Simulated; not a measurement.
# Cs₃CdBr₅: crystal structure

Cs₃CdBr₅ in the tetragonal space group I4/mcm, with a = 9.651 Å and c = 15.964 Å. Cell and atoms were relaxed with r²SCAN.

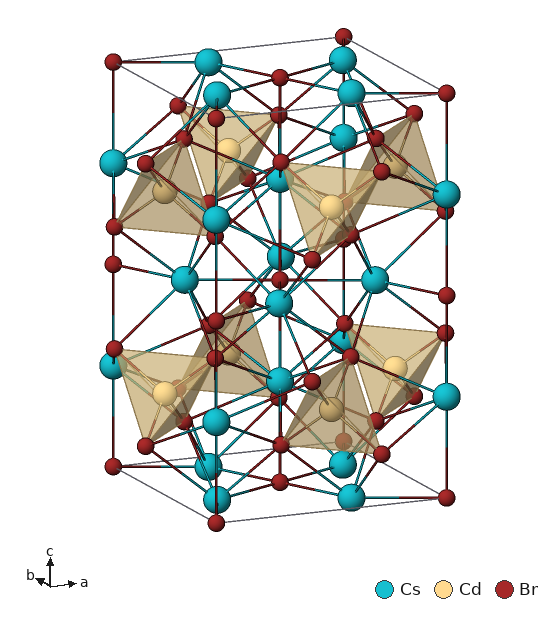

The Cd atoms sit inside the shaded polyhedra. The frame is the conventional cell. Atoms beyond the cell are drawn where they complete the neighbours of those inside.

Of the 12 Cs atoms in the cell, 8 have eight Br neighbours, four at 3.56–3.64 Å and four at 3.83 Å. The other 4 have ten Br neighbours, 3.99–4.00 Å away. Each Cd has four Br neighbours, 2.60 Å away, at the corners of a tetrahedron. No two CdBr₄ tetrahedra have an atom in common. The bonds link all atoms into one three-dimensional net.

The conventional cell holds 4 formula units in 1487.1 Å³, which makes a density of 4.07 g/cm³. The run says nothing on whether this crystal structure is the stable one.

Cost of the run (cell relaxation, r2SCAN, Cs3CdBr5, 18 atoms, k-mesh 4×4×4, cutoff 500 eV): 2.7 min of wall time on 4 threads of Arm Neoverse N1, shared host.
